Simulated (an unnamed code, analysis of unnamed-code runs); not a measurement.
# Ca_Mg (−1) in a 54-atom cell of MgO (Fm-3m), part 2 of 2

How does the lattice of MgO (Fm-3m) respond to Ca_Mg at charge −1, and which states lie at the filling edge? The model is a cell of 54 host atoms with 1 Mg taken out and 1 Ca put in.

unnamed code; plane-wave PAW DFT, PBEsol; relaxation and single points of a defect supercell at fixed charge in a uniform background.

So far: Starting point; Relaxation, PBEsol.

## Step 3: Levels and charges at this geometry

Level of this step: plane-wave PAW DFT, PBEsol; single point of a charged defect supercell on the structure relaxed with PBEsol; PAW set soft_1 (unnamed code).

Defect states can disperse in a cell of this size, so the energy is taken again at a 2×2×2 shifted mesh, on the relaxed structure. This run also reports how far each state near the gap is spread, and the spin density at the nuclei.

The sampling is now a 2×2×2 shifted mesh.

Contents of qm1_M1.point/input.yaml:

```yaml
crystal:
  checkpoint: "../qm1_M1.relax_smeared.run"
  host: checkpoint
total_charge: -1
basis:
  ecutwfc: 420
  xc_grid: 2
hamiltonian:
  xc: pbesol
  pseudopotentials: { kind: paw, paw: { folder: soft_1 }, xc_functional: pbe }
kpoints:
  mp_grid: { grid: [2, 2, 2], shift: [0.5, 0.5, 0.5] }
magnetization:
  spin_polarized: true
  initial_magnetization: 1
  spin_locking: { lock_magnetization: hard }
scf:
  occupations: { method: fermi_dirac, width: 0.01 }
  max_iter: 60
output:
  forces: true
  eigenvalues: true
  charged_corrections:
    epsilon: 3.24
    static_epsilon: 10.37
    defect_position: [0.666667, 0.666667, 0.333333]
  eigenstates: { localisation: true }
  populations: true
  efg: {}
  band_densities: [{ bands: [v1, v1] }, { bands: [c1, c1] }]
  write_density: true
  write_potential: true
  volumetric_format: npy
  elf: true
checkpoint:
  read: "../qm1_M1.relax_smeared.run"
  write: "../qm1_M1.point.run"
  compress: false
  write_wavefunctions: false
  write_every: 100000
```

On the command line:

```console
$ dft run input.yaml --threads 4 --pin off --max-ram 7536MiB --backend cpu --events-out ev --progress --plain --runs-dir out
```

Numbers of over 12 decimals in the logs are rounded to 6 here.

The log of the run:

```text
[...]
Warning: at least one further symmetry operation maps every atom of the structure, as the run holds it, onto an atom to within 1.28e-5 (fractional), and is not used: to satisfy it, and what else the atoms miss by up to 2.00e-5, twice [...]
crystal.checkpoint: the structure is that of <dir>, a `relax` run, at its step 5: its result, under pbesol at a charge of -1 e; 54 atoms read, 0 with a starting moment; crystal.structure_sha256 for this input is
[...]
Crystal: 54 atoms, lattice volume = 505.423 Å³
Basis set: ecut = 420 eV, 9841 PW (Γ), exchange–correlation on 120×120×120 points (8 copies of the dense FFT grid, shifted against one another)
Bands: 271, of which v1, the nominal top of the filled ones, is band 217 counted from 1 (216 counted from 0)
Symmetry: 1 space group operations
[...]
k-points: 4 of 8 (time reversal used)
[...]
Starting moments: Σ|m| = 1 μB on 54 of 54 sites; this step starts from the density that it was given
[...]
SCF iter   9: F=-66715.961363 eV  HF=-66715.961363 eV  |F-HF|=1.30e-9  |Δ(HF+E_count)|=  8.59e-10  Δρ=3.42e-7 (↑3.42e-7 ↓3.28e-7)  dr2=1.55e-9  dr2_m=3.74e-11  M=1.000 μB ∫|m|=1.006 μB  ethr=1.40e-12  ⟨swp⟩=6.0  Hψ=9994  notcnv=0
SCF 1 converged in 9 iterations: F = -66715.961363 eV  dr2 = 1.55e-9
[...]
SCF converged after 9 iterations
Stability checked in part: among states of this total moment the steps that led to this state did not find it unstable. No probe was made; neither looks for a lower state of another moment (fixed_total_moment; see scf.lower_state_search)
Magnetization: 1.0000 μB (217.0000 up, 216.0000 down)
Absolute magnetization: 1.0059 μB (∫|ρ↑−ρ↓|, with the PAW one-centre terms)
[...]
Per-site moments (μB) at R_I (Å): [(0.00406043, 0.834319), (0.010807, 0.861862), (0.00605322, 0.868548), [... 51 left out ...]
Free energy (F): -66715.961363 eV
[...]
Internal energy: -66715.961363 eV  (E = F + TS)
E sigma→0 (E₀):  -66715.961363 eV
Fermi energy:    13.695001 (↑ 14.442999, ↓ 10.673336) eV
[...]
--- Forces (eV/Å), atoms counted from 1 ---
  atom   1  Mg    -0.00101824    -0.00111649    -0.00849679
  atom   2  O     -0.00606453    -0.00607889    -0.00162532
  [... 18 atoms left out ...]
  atom  21  Mg    -0.00399172     0.00412557    -0.00038426
  [... 6 atoms left out ...]
  atom  28  O     -0.00019601    -0.00022470    -0.02587308
  [... 3 atoms left out ...]
  atom  32  O     -0.00039528    -0.02582108    -0.00000189
  [... 1 atom left out ...]
  atom  34  O      0.02580429     0.00003335     0.00011085
  atom  35  Mg    -0.00365414     0.00053310     0.00391426
  [... 8 atoms left out ...]
  atom  44  O     -0.02585209    -0.00005553    -0.00005798
  [... 1 atom left out ...]
  atom  46  O      0.00035165     0.02572001     0.00022431
  [... 3 atoms left out ...]
  atom  50  O      0.00008122     0.00017132     0.02535972
  atom  51  Ca     0.00008980    -0.00053095     0.00057436
  [... 1 atom left out ...]
  atom  53  Mg    -0.00446548    -0.00521101    -0.00124711
  [... 1 atom left out ...]
  max |Σ_I F_I| component: 1.55e-7 eV/Å
--- PAW observables at the nuclei: V_zz in 10²¹ V/m², potentials from the cell's mean, atoms counted from 1 ---
  [... 40 lines on atoms farther from the defect left out ...]
  atom  21  Mg V_zz =    +0.189652   η = 0.8810   by run symmetry: allowed
            electrostatic potential = -1104.674726 V   contact ρ = 7792.201873 e/Å³   contact ρ_s (e/Å³): all electrons +0.479472, valence +0.479049
  [... 12 lines on atoms farther from the defect left out ...]
  atom  28  O  V_zz =    -2.472958   η = 0.0300   by run symmetry: allowed
[...]
atom  32  O  V_zz =    -2.472735   η = 0.0301   by run symmetry: allowed
[...]
atom  34  O  V_zz =    -2.473309   η = 0.0302   by run symmetry: allowed
[...]
atom  35  Mg V_zz =    +0.189836   η = 0.8777   by run symmetry: allowed
[...]
atom  44  O  V_zz =    -2.472870   η = 0.0301   by run symmetry: allowed
[...]
atom  46  O  V_zz =    -2.473117   η = 0.0302   by run symmetry: allowed
[...]
atom  50  O  V_zz =    -2.472719   η = 0.0299   by run symmetry: allowed
[...]
atom  51  Ca V_zz =    +0.043042   η = 0.0238   by run symmetry: allowed
[...]
atom  53  Mg V_zz =    +0.209926   η = 0.8574   by run symmetry: allowed
[...]
--- Charged-cell corrections in eV (Makov–Payne, q = -1.000 e, ε = 3.240 of the electrons, 10.370 with the ions) ---
[...]
E_corr1          = +0.805746  (monopole, q²α_M/2εL)
  F Makov-Payne    = n/a  (the rows are of the electrons' constant alone; dft place-levels tells what screens the charge)
[...]
--- Band table (eV; the first three rows and the last of 8) ---
[...]
[... further k-points left out ...]
--- Löwdin populations: 54 sites ---
  site symbol       q [e]    m [muB]
     0     Mg      8.4889     0.0188
     1      O      7.3936     0.0150
  [... 18 atoms left out ...]
    20     Mg      8.4932     0.0208
  [... 6 atoms left out ...]
    27      O      7.3829     0.0136
  [... 3 atoms left out ...]
    31      O      7.3829     0.0136
  [... 1 atom left out ...]
    33      O      7.3829     0.0136
    34     Mg      8.4932     0.0208
  [... 8 atoms left out ...]
    43      O      7.3829     0.0136
  [... 1 atom left out ...]
    45      O      7.3829     0.0136
  [... 3 atoms left out ...]
    49      O      7.3829     0.0136
    50     Ca      8.3659     0.0243
  [... 1 atom left out ...]
    52     Mg      8.4928     0.0203
  [... 1 atom left out ...]
  spilling = 0.009897 (of n_electrons = 433.000000)
--- Band densities, each state counted as filled ---
  window                                       electrons  max residual (eV)  cut levels
  bands: [v1, v1]                    1.000000 + 1.000000             9.6e-5           0
  bands: [c1, c1]                    1.000000 + 1.000000             1.0e-4           0
```

Run time: 1.7 min. Hardware: 4 threads of Arm Neoverse V1, shared host; peak memory 2.9 GiB.

Under PBEsol at a 2×2×2 shifted mesh the largest force component on this structure is 0.03 eV/Å.

States next to the filling edge at the first k-point, on the run's own zero (eigenstates.tsv). The participation number counts the atoms that a state is spread over, of 54; bands count from 0.

```
spin  band  energy (eV)  occupation  participation  largest share on  share
down   210        7.600        1.00           22.6               O28   0.09
down   211        7.665        1.00           27.8               O32   0.05
down   212        7.755        1.00           30.5               O26   0.04
down   213        7.755        1.00           30.5               O26   0.04
down   214        8.075        1.00           28.9               O28   0.05
down   215        8.075        1.00           28.9               O32   0.05
down   216       13.264        0.00           53.4               O26   0.02
down   217       15.131        0.00           51.3              Ca51   0.04
down   218       15.377        0.00            5.8              Ca51   0.40
down   219       15.409        0.00            4.2              Ca51   0.47
down   220       15.409        0.00            4.2              Ca51   0.47
  up   211        7.644        1.00           27.6               O32   0.05
  up   212        7.733        1.00           30.5               O26   0.04
  up   213        7.733        1.00           30.5               O26   0.04
  up   214        8.054        1.00           28.8               O28   0.05
  up   215        8.054        1.00           28.8               O32   0.06
  up   216       13.195        1.00           53.4               O26   0.02
  up   217       15.067        0.00           52.1              Ca51   0.04
  up   218       15.327        0.00            6.0              Ca51   0.39
  up   219       15.366        0.00            4.4              Ca51   0.46
  up   220       15.366        0.00            4.4              Ca51   0.46
  up   221       15.721        0.00           48.1                O6   0.05
```

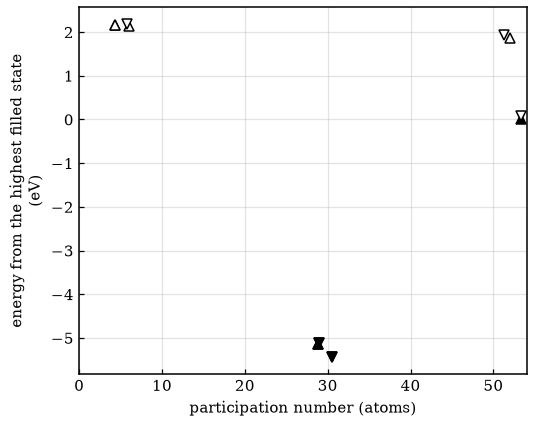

States next to the filling edge at the first k-point: energy against spread. Filled marks are occupied, open marks empty; triangles up and down are the spins.

Löwdin populations of the atoms near the centre, and their excess over far atoms of the same element, which can also hold differences between inequivalent host sites (the log counts sites from 0):

```
atom  distance from the centre (Å)  electrons  excess
Ca51                          0.00      8.366       -
 O34                          2.20      7.383  -0.010
 O28                          2.20      7.383  -0.010
 O46                          2.20      7.383  -0.010
 O32                          2.21      7.383  -0.010
 O50                          2.21      7.383  -0.010
 O44                          2.21      7.383  -0.010
Mg35                          3.00      8.493   0.000
```

The atoms' spheres hold 0.43 of the 1 μB, none over 0.02 μB.

Contact couplings A = (2/3) μ0 ge μB gN μN ρs / (2S h), for each element's most abundant magnetic isotope:

```
atom  isotope  distance from the centre (Å)  contact spin density (e/Å³)  A (MHz)
  O8      17O                          3.65                        0.917    -82.3
 O16      17O                          3.65                        0.917    -82.3
 O30      17O                          3.65                        0.917    -82.3
 O54      17O                          3.65                        0.917    -82.3
 O40      17O                          3.65                        0.917    -82.3
 O20      17O                          3.65                        0.917    -82.3
  O6      17O                          6.32                        0.913    -82.0
 O52      17O                          3.65                        0.911    -81.8
 O26      17O                          3.65                        0.911    -81.8
 O12      17O                          4.71                        0.833    -74.8
```

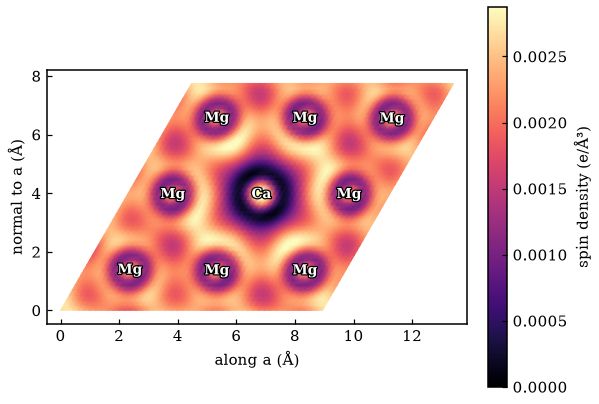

Spin density in the ac plane at fractional y = 0.667, through the centre, with atoms of Mg and Ca within 0.45 Å of it.

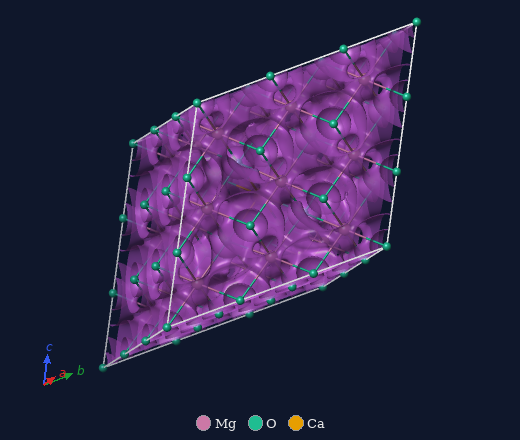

Surface of spin density = 0.002 e/Å³, which holds about 70 % of the integral of its size. Bonds to atoms that aren't drawn are left out.

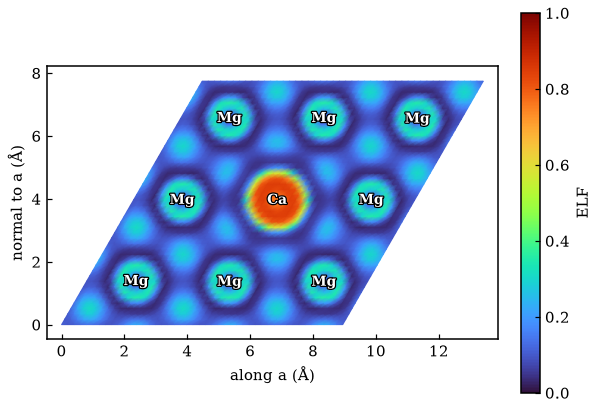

ELF in the ac plane at fractional y = 0.667, through the centre, with atoms of Mg and Ca within 0.45 Å of it. It is the smooth field of the valence electrons, not physical close to the nuclei.

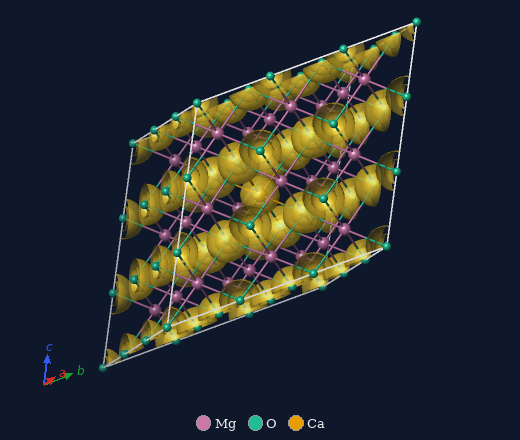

Surface of ELF = 0.78. Bonds to atoms that aren't drawn are left out.

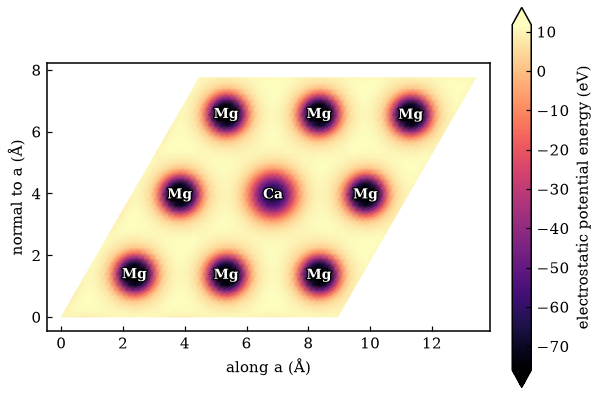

Electrostatic potential energy in the ac plane at fractional y = 0.667, through the centre, with atoms of Mg and Ca within 0.45 Å of it. With pseudopotentials it is smooth inside the atoms' cores, unlike the true potential.

From the caveats of place-levels on the PBEsol run of this state at a 2×2×2 shifted mesh, each cut to its opening words:

- charge −1 (1 μB): it parts from the run at its places by a charge that spreads by about 3.4 Å along one vector (1.3 Å or more is wide), by its potential at epsilon 3.24, taken [...]
- charge −1 (1 μB): its alignment with the host at atomic sites is doubtful: the cell is too small to show whether the defect's potential has decayed: take a larger one
- charge −1 (1 μB): its moments are held at its close (magnetization.spin_locking), by a field of 0.431 eV a Bohr magneton, and its energy and levels are of the state that this [...]

## Step 4: Results

| Property | Result |
| --- | --- |
| charge | −1 |
| total moment | 1.00 μB, locked in the input |
| energy gained in the first finished relaxation of this state as set up | 1.38 eV, from the randomly displaced start |
| largest displacement from the ideal sites | 0.10 Å |
| neighbours of Ca51 | O 2.21, O 2.21, O 2.21, O 2.21, O 2.21, O 2.21 Å |
| move of Ca51 off its site | 0.00 Å |
| states at the filling edge | highest filled above lowest empty |

**Reading.** At charge −1 the cell relaxes by 1.38 eV from its start (a figure that depends in part on that start) in its first finished relaxation; after the last one (PBEsol) atoms stand up to 0.10 Å from the ideal sites. place-levels (PBEsol) holds charge −1 at 1 μB. The energy fell by 1.379 eV from the randomly displaced start; against the sites as typed, O28 ends farthest off, by 0.10 Å, once the mean shift is taken out. Against a neutral run at the same places, place-levels reads the difference in charge as wide (3.38 Å where it is widest against the cell, wide from 1.26 Å); the carrier so read can be that of either run. Under PBEsol at a 2×2×2 shifted mesh, the highest filled level lies above the lowest empty one, over k-points or spin channels, under a smearing of 0.01 eV. Under PBEsol the spin or a carrier reads as spread out; as far as it is, those hyperfine couplings shrink as the cell grows and aren't those of a centre alone. Limits: the images are only 8.9 Å apart; PBEsol makes the gap too small and tends to spread out bound carriers.

[Logs are printed without paths, hosts, clocks, repeated set-up lines and the standing remarks that a program may print on its own settings, such as how far it seeks lower states.]

[Hosts, paths, dates, database ids (printed as entryN), source tags and the programs' standing remarks are cut or masked in the printed files.]

[A defect's name tells the site on which it was built; relaxed atoms can leave that site.]

[For some hosts the program warned that the k-mesh of the response run may be too coarse for force constants and the static dielectric constant; such warnings are not shown here.]
